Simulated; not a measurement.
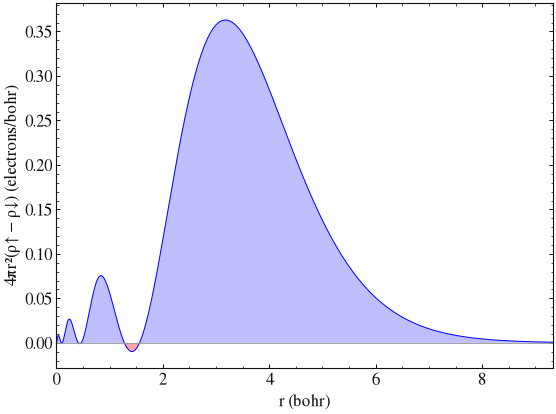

The calcium ion Ca⁺; electrons: [Ar] 4s1 (high spin). Level of theory: scalar-relativistic Kohn-Sham, r2SCAN, spin-polarised, spherical densities, finite nucleus. Computed with the in-house radial solver.

The plot shows the radial spin density.

> What does the plot show?

The curve integrates to 1 unpaired electron, held by 4s (+1). Its largest value, 0.363 electrons/bohr, lies near r = 3.2 bohr. Regions of the opposite sign are negligible.

The run behind this took 0.13 s on one thread (processor not recorded).
